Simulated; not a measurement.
# Vibrations at H_i in GaN (P6_3mc)

Aim: the vibrational modes that H_i brings to GaN (P6_3mc) at charge +1. Model: a cell of 72 host atoms with 1 H put in, relaxed beforehand.

Main program and level: unnamed code; plane-wave PAW DFT, PBE; finite-displacement force constants among the atoms nearest to a defect, the others at rest; PAW set soft_1.

### Step 1. The structure

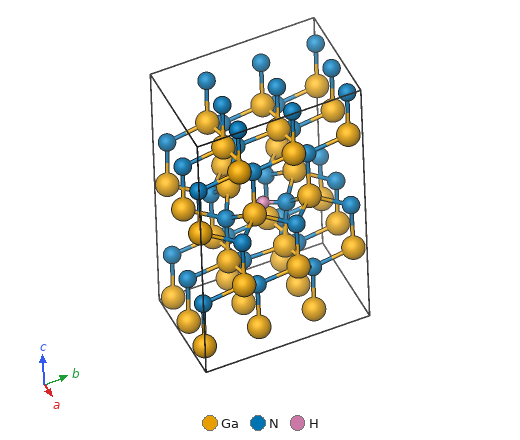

The starting structure, seen slightly off an axis (gallium orange, nitrogen blue, hydrogen pink).

The cell holds 73 atoms: 36 Ga, 36 N and 1 H. Its edges and angles: a = 9.656 Å, b = 9.656 Å, c = 10.487 Å, α = 90.0°, β = 90.0°, γ = 120.0°. It derives from GaN (space group P6_3mc). Nearest the centre at fractional (0.500, 0.333, 0.469): H73 at 0.52 Å, N35 at 1.26 Å, Ga26 at 1.51 Å, N3 at 2.48 Å, Ga58 at 2.51 Å, N27 at 2.51 Å, Ga34 at 2.56 Å, N32 at 2.58 Å. The cell carries charge +1.

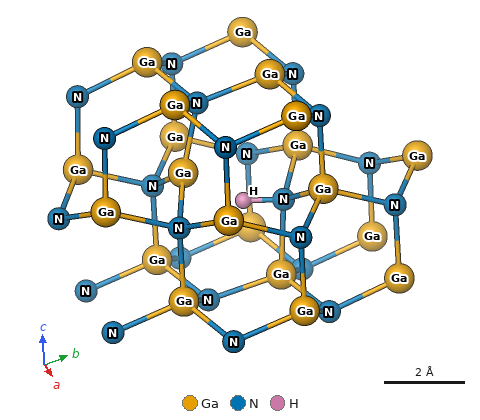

The atoms within 5 Å of the centre.

Coordinates:

```xyz
73
Lattice="9.6559 0.0000 0.0000 -4.8279 8.3622 0.0000 0.0000 0.0000 10.4871" Properties=species:S:1:pos:R:3 pbc="T T T"
Ga    1.6256    0.9504    2.6133
Ga    0.0046    1.8662    5.2644
N     1.6198    0.9111    4.6109
N     0.0096    1.8696    1.9919
Ga    1.5709    0.9052    7.9267
Ga   -0.0025    1.8681   10.5037
N     1.6078    0.9323    9.8737
N     0.0071    1.8560    7.2283
Ga    0.0027    3.7309    2.6141
Ga   -1.6127    4.6339    5.2444
N     0.0066    3.7156    4.5936
N    -1.6071    4.6542    1.9755
Ga   -0.0048    3.7151    7.8684
Ga   -1.6078    4.6507   10.4879
N    -0.0048    3.7176    9.8325
N    -1.6097    4.6433    7.2126
Ga   -1.6071    6.5097    2.6222
Ga   -3.2439    7.3740    5.2502
N    -1.6086    6.4962    4.6005
N    -3.2069    7.4555    1.9844
Ga   -1.6086    6.4965    7.8760
Ga   -3.2147    7.4322   10.4993
N    -1.6077    6.5089    9.8442
N    -3.2188    7.4285    7.2198
Ga    4.8214    0.9518    2.6127
Ga    3.2442    1.3811    5.4786
N     4.8468    0.9036    4.6052
N     3.2228    1.9101    1.9878
Ga    4.8754    0.9063    7.9315
Ga    3.2212    1.8689   10.4877
N     4.8364    0.9335    9.8762
N     3.2239    1.8156    7.3040
Ga    3.2227    3.8164    2.4576
Ga    1.5546    4.7072    5.2493
N     3.1885    3.9552    4.4494
N     1.5804    4.6887    1.9261
Ga    3.2172    3.7231    7.8620
Ga    1.5932    4.6645   10.4504
N     3.2190    3.7254    9.8310
N     1.6112    4.6427    7.2085
Ga    1.6056    6.5331    2.6049
Ga    0.0249    7.3810    5.2511
N     1.6149    6.5300    4.5824
N    -0.0092    7.4566    1.9825
Ga    1.6178    6.5070    7.8692
Ga   -0.0011    7.4331   10.4999
N     1.6097    6.5221    9.8311
N     0.0009    7.4308    7.2217
Ga    8.0530    0.9409    2.6302
Ga    6.4535    1.8579    5.2626
N     8.0602    0.9384    4.6038
N     6.4390    1.8671    1.9909
Ga    8.0521    0.9284    7.8782
Ga    6.4486    1.8668   10.5040
N     8.0513    0.9374    9.8482
N     6.4402    1.8528    7.2275
Ga    6.4413    3.7268    2.6134
Ga    4.8599    4.6562    5.2450
N     6.4305    3.7050    4.5915
N     4.8627    4.6852    1.9286
Ga    6.4437    3.7118    7.8680
Ga    4.8466    4.6619   10.4505
N     6.4452    3.7163    9.8326
N     4.8240    4.6331    7.2054
Ga    4.8360    6.5284    2.6086
Ga    3.2243    7.4458    5.2482
N     4.8207    6.4976    4.5872
N     3.2228    7.4485    1.9743
Ga    4.8225    6.5006    7.8645
Ga    3.2222    7.4419   10.4868
N     4.8319    6.5182    9.8287
N     3.2214    7.4351    7.2153
H     3.0072    2.9569    4.4710
```

The cell's shortest repeat is 9.7 Å.

### Step 2. Vibrational modes, charge +1

Displacing only the atoms next to the defect is far cheaper than the whole cell and serves for modes that stay there; each atom costs up to six self-consistent solves.

The 6 atoms nearest to the defect's light atom are displaced in turn, the others stay at rest.

phon.qp1/input.yaml

```yaml
crystal:
  lattice:
    - [9.65586404, 0.0, 0.0]
    - [-4.82793202, 8.36222355, 0.0]
    - [0.0, 0.0, 10.487068]
  atoms:
    - { symbol: Ga, position: [0.22517414011, 0.11365105364, 0.24918802792] }
    - { symbol: Ga, position: [0.11206230498, 0.22317173549, 0.50199428745] }
    - { symbol: "N", position: [0.22222477659, 0.10894922713, 0.43967428699] }
    - { symbol: "N", position: [0.11278442446, 0.22357788119, 0.18993624397] }
    - { symbol: Ga, position: [0.21681866762, 0.10825058034, 0.75585445485] }
    - { symbol: Ga, position: [0.11143263669, 0.22339307092, 1.00158981564] }
    - { symbol: "N", position: [0.22224897348, 0.1114842505, 0.94150957293] }
    - { symbol: "N", position: [0.11170433164, 0.22194627412, 0.68925653034] }
    - { symbol: Ga, position: [0.22335665064, 0.44615932293, 0.24926672251] }
    - { symbol: Ga, position: [0.11005476068, 0.55414721676, 0.50007967905] }
    - { symbol: "N", position: [0.22285100878, 0.44433504071, 0.43802504857] }
    - { symbol: "N", position: [0.11184502278, 0.55657008799, 0.18837528945] }
    - { symbol: Ga, position: [0.2216342645, 0.44426663435, 0.7502920793] }
    - { symbol: Ga, position: [0.11156124899, 0.55615162815, 1.0000747393] }
    - { symbol: "N", position: [0.22178394952, 0.44456732442, 0.93758748995] }
    - { symbol: "N", position: [0.11092883534, 0.55526686738, 0.68776274266] }
    - { symbol: Ga, position: [0.22279744198, 0.77846195227, 0.25003847069] }
    - { symbol: Ga, position: [0.1049555295, 0.881820537, 0.50063322513] }
    - { symbol: "N", position: [0.22182761024, 0.7768468456, 0.43868412262] }
    - { symbol: "N", position: [0.11366054542, 0.89156688359, 0.18922784204] }
    - { symbol: Ga, position: [0.22185147564, 0.77688612203, 0.7510223481] }
    - { symbol: Ga, position: [0.11145699102, 0.88877700392, 1.0011690237] }
    - { symbol: "N", position: [0.22268223935, 0.77836629492, 0.9386966827] }
    - { symbol: "N", position: [0.11081399556, 0.88833673646, 0.68844969954] }
    - { symbol: Ga, position: [0.55623384264, 0.11382560518, 0.24913282249] }
    - { symbol: Ga, position: [0.41856507908, 0.16516286362, 0.52241210624] }
    - { symbol: "N", position: [0.55597504526, 0.108052069, 0.43912964917] }
    - { symbol: "N", position: [0.44798170709, 0.2284252799, 0.18954810551] }
    - { symbol: Ga, position: [0.55910239487, 0.10838256112, 0.75631423374] }
    - { symbol: Ga, position: [0.44534243684, 0.22349146307, 1.00006069097] }
    - { symbol: "N", position: [0.55669501578, 0.11163860651, 0.94175472145] }
    - { symbol: "N", position: [0.44243774228, 0.21711507268, 0.69647755387] }
    - { symbol: Ga, position: [0.56195002165, 0.45639136915, 0.23434342996] }
    - { symbol: Ga, position: [0.44245789771, 0.56291573083, 0.50055031447] }
    - { symbol: "N", position: [0.56669889019, 0.47297864333, 0.42427435815] }
    - { symbol: "N", position: [0.44401644991, 0.56069610688, 0.18366478233] }
    - { symbol: Ga, position: [0.55580573008, 0.44523105122, 0.74968637508] }
    - { symbol: Ga, position: [0.4438973106, 0.55780447197, 0.99650768059] }
    - { symbol: "N", position: [0.55612371321, 0.44550052582, 0.9374380471] }
    - { symbol: "N", position: [0.44446193809, 0.55519894434, 0.68736667437] }
    - { symbol: Ga, position: [0.55691769055, 0.7812687073, 0.24839411855] }
    - { symbol: Ga, position: [0.44391412144, 0.88266237283, 0.50071764502] }
    - { symbol: "N", position: [0.55769569439, 0.7808916971, 0.43695998263] }
    - { symbol: "N", position: [0.44489839985, 0.89170119703, 0.18904483089] }
    - { symbol: Ga, position: [0.55661688978, 0.77814405319, 0.75037238244] }
    - { symbol: Ga, position: [0.44433096577, 0.88889212067, 1.00122109653] }
    - { symbol: "N", position: [0.55668705042, 0.77995082443, 0.9374518721] }
    - { symbol: "N", position: [0.44439812704, 0.88861352255, 0.68863320363] }
    - { symbol: Ga, position: [0.8902656122, 0.11252377103, 0.25080346365] }
    - { symbol: Ga, position: [0.77944183643, 0.2221756402, 0.501820385] }
    - { symbol: "N", position: [0.89085208088, 0.11221506106, 0.43899760448] }
    - { symbol: "N", position: [0.77848464289, 0.22327847782, 0.18984184897] }
    - { symbol: Ga, position: [0.88941335139, 0.1110210957, 0.75122936178] }
    - { symbol: Ga, position: [0.77946398377, 0.22324595327, 1.00161931576] }
    - { symbol: "N", position: [0.88987295013, 0.11210440736, 0.93907776389] }
    - { symbol: "N", position: [0.77775709391, 0.22156380785, 0.68918689033] }
    - { symbol: Ga, position: [0.88992417611, 0.44567371565, 0.24920575651] }
    - { symbol: Ga, position: [0.78172384194, 0.55681717567, 0.50013718044] }
    - { symbol: "N", position: [0.88749878334, 0.4430656824, 0.43782346087] }
    - { symbol: "N", position: [0.78373408113, 0.56027636034, 0.18389981787] }
    - { symbol: Ga, position: [0.88926828552, 0.44387439259, 0.75025260663] }
    - { symbol: Ga, position: [0.78068716664, 0.55750122947, 0.99651711045] }
    - { symbol: "N", position: [0.88969516081, 0.44441659414, 0.93758983283] }
    - { symbol: "N", position: [0.7766108988, 0.55404558662, 0.68707221534] }
    - { symbol: Ga, position: [0.89118720548, 0.78069568546, 0.24874844812] }
    - { symbol: Ga, position: [0.77911946573, 0.89040430074, 0.50044498035] }
    - { symbol: "N", position: [0.88776262766, 0.77701895184, 0.43741323204] }
    - { symbol: "N", position: [0.77913425204, 0.89073184793, 0.18825973193] }
    - { symbol: Ga, position: [0.8881216092, 0.77737544967, 0.74992283901] }
    - { symbol: Ga, position: [0.77868059149, 0.88994444192, 0.99997425922] }
    - { symbol: "N", position: [0.89015332521, 0.77947579967, 0.93722249184] }
    - { symbol: "N", position: [0.77818521826, 0.88912895792, 0.6880220623] }
    - { symbol: H, position: [0.48824224856, 0.35360019762, 0.42633575959] }
  host:
    repeats: [3, 3, 2]
    atoms:
      - { symbol: Ga, position: [0.66666667, 0.33333333, 0.49913687] }
      - { symbol: Ga, position: [0.33333333, 0.66666667, 0.99913687] }
      - { symbol: "N", position: [0.66666667, 0.33333333, 0.87586313] }
      - { symbol: "N", position: [0.33333333, 0.66666667, 0.37586313] }
total_charge: 1
basis:
  ecutwfc: 420
  xc_grid: 2
hamiltonian:
  xc: pbe
  pseudopotentials: { kind: paw, paw: { folder: soft_1 } }
kpoints:
  mp_grid: { grid: [1, 1, 1] }
scf:
  occupations: { method: fermi_dirac, width: 0.01 }
  max_iter: 100
output: {}
checkpoint:
  read: "../qp1.relax_smeared.run"
  write: "../phon.qp1.run"
  compress: false
  write_wavefunctions: false
  write_every: 100000
phonons:
  supercell: [1, 1, 1]
  displaced_sites: [2, 25, 32, 33, 34, 72]
```

On the command line:

```
$ dft run input.yaml --threads 4 --pin off --max-ram 7536MiB --backend cpu --events-out ev --progress --plain --runs-dir out
```

Numbers of over 12 decimals in the logs are rounded to 6 here.

Output:

```text
[... repeated set-up lines and file paths are left out, and long positions are rounded to six places ...]
Engine: dft, aarch64-unknown-linux-gnu
Pseudopotentials: kind: paw
Pseudopotential: Ga, paw, valence charge 13, recommended cutoff 420 eV (normal), soft_1/Ga.paw
Pseudopotential: N, paw, valence charge 5, recommended cutoff 420 eV (normal), soft_1/N.paw
Pseudopotential: H, paw, valence charge 1, recommended cutoff 420 eV (normal), soft_1/H.paw
Functional definition: PBE
  parameter kappa = 0.804
  parameter beta = 0.066725
  exchange = pbe_x(kappa = kappa, mu = beta*pi^2/3)
  correlation = pbe_c(beta = beta)
Crystal: 73 atoms, lattice volume = 846.773 Å³
Basis set: ecut = 420 eV, 16529 PW (Γ), exchange–correlation on 144×144×144 points (8 copies of the dense FFT grid, shifted against one another)
Bands: 397, of which v1, the nominal top of the filled ones, is band 324 counted from 1 (323 counted from 0)
Symmetry: 1 space group operations
k-points: 1
Non-local potential: Ga, projectors of the file, l = 0: 2, l = 1: 2, l = 2: 3, l = 3: 1
Non-local potential: N, projectors of the file, l = 0: 2, l = 1: 2, l = 2: 1
Non-local potential: H, projectors of the file, l = 0: 2, l = 1: 1
PAW form: soft (Blöchl's): semilocal exchange-correlation on the pseudo side does not see the compensation charge
PAW one-centre angular grid: Ga, 590 points (default); XC on 64 Gauss nodes
PAW one-centre angular grid: N, 110 points (default); XC on 64 Gauss nodes
PAW one-centre angular grid: H, 110 points (default); XC on 64 Gauss nodes
Initial density: read from a saved state, or passed on in memory by an earlier SCF of this step, an earlier step, the calling program or the single point that the run made first
Initial wavefunctions: those read from a saved state, or passed on in memory by an earlier step or the calling program
Functional: x = pbe(κ = 0.804, μ = 0.219515), c = pbe(β = 0.066725)
iter 1 solved again at ethr=1.33e-11 eV; its pass at ethr=3.10e-3 eV (dr2=8.59e-8 eV) is discarded
SCF iter   1: F=—  HF=-150065.097881 eV  |F-HF|=—  |Δ(HF+E_count)|=         —  Δρ=3.20e-6  dr2=8.60e-8  ethr=1.33e-11  ⟨swp⟩=1.0  Hψ=1103  notcnv=0
preconditioner: auto → Resta (q_TF=auto, 2.609 Å⁻¹)  ε∞=5.0  [insulator: Δε(μ)=1.641 eV  Ē_g=16.323 eV  σ=0.010 eV  W_gap=1.00  n_scr=242 (ndim 8)  ℏωp=32.5 eV  f_vac=0.015  D(μ)=0.00/eV (n_scr^D=0)  ε∞_Penn≈5.0]
SCF iter   2: F=—  HF=-150065.097880 eV  |F-HF|=—  |Δ(HF+E_count)|=   1.59e-8  Δρ=1.00e-6  dr2=9.80e-9  ethr=1.33e-11  ⟨swp⟩=2.0  Hψ=721  notcnv=0
SCF iter   3: F=—  HF=-150065.097880 eV  |F-HF|=—  |Δ(HF+E_count)|=   2.53e-9  Δρ=6.38e-7  dr2=4.48e-9  ethr=1.51e-12  ⟨swp⟩=2.0  Hψ=692  notcnv=0
[...]
SCF converged after 6 iterations
Free energy (F): -150065.097880 eV
Harris-Foulkes:  -150065.097880 eV  (|F-HF|=5.82e-11)
Internal energy: -150065.097880 eV  (E = F + TS)
E sigma→0 (E₀):  -150065.097880 eV
Fermi energy:    10.170115 eV
--- Per-component energies (eV) ---
  E_band       = -418.027814
  E_kinetic    = 8659.111880
  E_local      = -52000.572958  (includes V_loc(G=0)·N_el)
  E_nonlocal   = -1967.077645
  E_hartree    = 32655.820931
  E_xc         = -4389.837513
  E_vxc        = -4696.133331  (∫ρ·V_xc dr)
  E_paw        = -76499.503197  (= ΣΔE_a)
  E_vpaw       = -15725.025342  (= ΣTr[D̂ρ^β])
  E_aug_tail   = 0.027531  (compensation charges beyond the density's cutoff)
  E_ewald      = -56523.066908
  E_smearing   = -0.000000  (= −TS)
  E_closure    = -0.000000  (closes the sum)
  E_deformation_potential = 17.533177  (in the stress; not in F)
  Σ components = -150065.097880   (vs F -150065.097880, Δ=0.00e0)
--- Forces (eV/Å), atoms counted from 1 ---
  atom   1  Ga     0.00105354    -0.00063860    -0.00079477
  atom   2  Ga    -0.00161390    -0.00063736     0.00000922
  atom   3  N     -0.00115405     0.00182675    -0.00066042
  [... 22 atoms left out ...]
  atom  26  Ga     0.00018818    -0.00318558    -0.00047093
  atom  27  N      0.00023495     0.00263659     0.00013991
  atom  28  N      0.00007910    -0.00094081    -0.00042234
  [... 3 atoms left out ...]
  atom  32  N     -0.00039468    -0.00098357    -0.00093630
  atom  33  Ga     0.00141557     0.00051033     0.00135826
  atom  34  Ga     0.00144072     0.00035689    -0.00002935
  atom  35  N      0.00035227    -0.00275284    -0.00600412
  [... 22 atoms left out ...]
  atom  58  Ga     0.00272939     0.00551360     0.00016660
  [... 14 atoms left out ...]
  atom  73  H     -0.00150490     0.00161804     0.00114368
  max |Σ_I F_I| component: 4.23e-6 eV/Å
--- Band table (eV) ---
  k-point 0: bands = ["-6.9531", "-6.4293", "-6.1245", "-6.0535", [... 389 left out ...] "17.6944", "18.0851", "18.0936", "18.1359"]
--- Phonons: 36 displaced members + reference (amplitude 0.0025 Å, Σ member SCF iterations 252) ---
  symmetry images taken by strict's conditions (phonons.symmetry_images: auto; settled by no image being taken that strict refuses)
  force constants formed among 6 of 73 sites (N 2, Ga 25, Ga 32, Ga 33, N 34, H 72); the other 67 at rest. The modes move the named sites alone.
  the frequencies, the zero-point energy and the sums are of the block with the acoustic sum rule laid on its rows. Row sums over every site: 1.2e-3 eV/Å² at the most
  transpose residual: 3.5e-4 eV/Å²
  largest component of a force at the reference: 6.0e-3 eV/Å on a named site, 5.5e-3 eV/Å on a site at rest
  frequencies among the named sites at Γ of the cell (cm⁻¹): 127.86 165.31 231.25 240.20 258.74 260.48 265.99 284.65 299.06 343.20 474.81 506.02 549.66 554.17 648.20 657.60 902.99 3488.94
  unstable modes among the named sites: 0
  frequencies as built, with no sum rule (cm⁻¹): 127.88 165.31 231.25 240.20 258.73 260.48 265.99 284.65 299.06 343.22 474.82 506.03 549.65 554.18 648.20 657.60 903.05 3488.94
  zero-point energy: 0.635986 eV/cell   skipped modes (ω ≤ 0): 0
  not written: the harmonic force-constant file, the file of eigenvectors (these modes' are written with the force constants), the density of states and the dispersion, which are of every site
```

Wall time 5.8 min (4 threads of Arm Neoverse V1, shared host); peak memory 1.3 GiB; 22 min of CPU time.

In the SCF lines HF is the Harris–Foulkes energy and dr2 the Hartree energy of the density residual, in eV; the loop may stop once dr2 is under the threshold and the program's other checks hold. Hψ counts applications of the Hamiltonian.

Frequencies (cm⁻¹): 128, 165, 231, 240, 259, 260, 266, 285, 299, 343, 475, 506, 550, 554, 648, 658, 903, 3489.

The highest modes, neighbours within 0.3 cm⁻¹ together, with the atoms that hold the largest share of the mass-weighted motion:

```csv
mode (cm⁻¹),modes,mostly on,share
3489,1,H73,0.94
903,1,H73,0.87
658,1,2 N atoms,0.73
648,1,2 N atoms,0.81
554,1,2 N atoms,0.88
550,1,N3,0.80
506,1,N3,0.85
475,1,2 N atoms,0.53
343,1,N35,0.64
299,1,Ga26,0.90
285,1,Ga33,0.88
266,1,2 Ga atoms,0.99
```

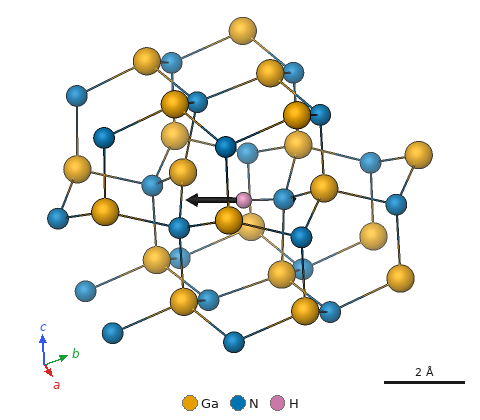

Displacements in the mode at 3489 cm⁻¹; arrows are exaggerated.

The same force constants with one atom's mass changed (harmonic; one of equivalent atoms and modes; a selection: the three modes with most weight on each atom were tried, and rows pass where the shift fits the atom's share). 0.113 u is the muon, whose zero-point motion makes the harmonic value poor.

```csv
atom,mass (u),new mass (u),mode (cm⁻¹),with the new mass (cm⁻¹),old over new
H73,1.008,0.113,3489,10126,0.345
H73,1.008,2.014,3489,2542,1.373
H73,1.008,2.014,903,689,1.310
H73,1.008,3.016,3489,2137,1.632
N35,14.007,15.000,475,468,1.016
N35,14.007,15.000,343,336,1.022
```

### Step 3. What came out

```
atoms displaced      : 6
highest modes        : 3489, 903, 658, 648 cm⁻¹
highest mode lies on : H73, share 0.94
```

In words: The highest mode among the displaced atoms lies at 3489 cm⁻¹, with a share of 0.94 on H73. More than 3 % above the host's highest zone-centre mode (695 cm⁻¹, from a linear-response run of the host's unit cell, which may be at another functional or a lower cutoff, so it is good to some per cent) lie 3489 cm⁻¹ (H73), 903 cm⁻¹ (H73). A mode above the host's spectrum can't spread into the crystal, and holding atoms can only lower the highest mode, so that one is local unless the host has higher modes off the zone centre. In the relaxed cell the nearest neighbours of H73 are N35 at 1.01 Å, Ga26 at 1.89 Å and Ga33 at 2.20 Å. Deuterium moves the 3489 cm⁻¹ mode to 2542 cm⁻¹, a ratio of 1.373 against √2 = 1.414 for a hydrogen on a fixed wall. These values are harmonic: anharmonicity lowers a free stretch of hydrogen by some per cent, and for hydrogen in a short hydrogen bond or a bridge it is much larger. Limits: harmonic modes at zero temperature, the far atoms held, one cell of 73 atoms sampled at the zone centre, and PBE's own bond lengths, which move frequencies by a few per cent.

[Logs are printed without paths, hosts, clocks, repeated set-up lines and the standing remarks that a program may print on its own settings, such as how far it seeks lower states.]

[Hosts, paths, dates, database ids (printed as entryN), source tags and the programs' standing remarks are cut or masked in the printed files.]

[For some hosts the program warned that the k-mesh of the response run may be too coarse for force constants and the static dielectric constant; such warnings are not shown here.]
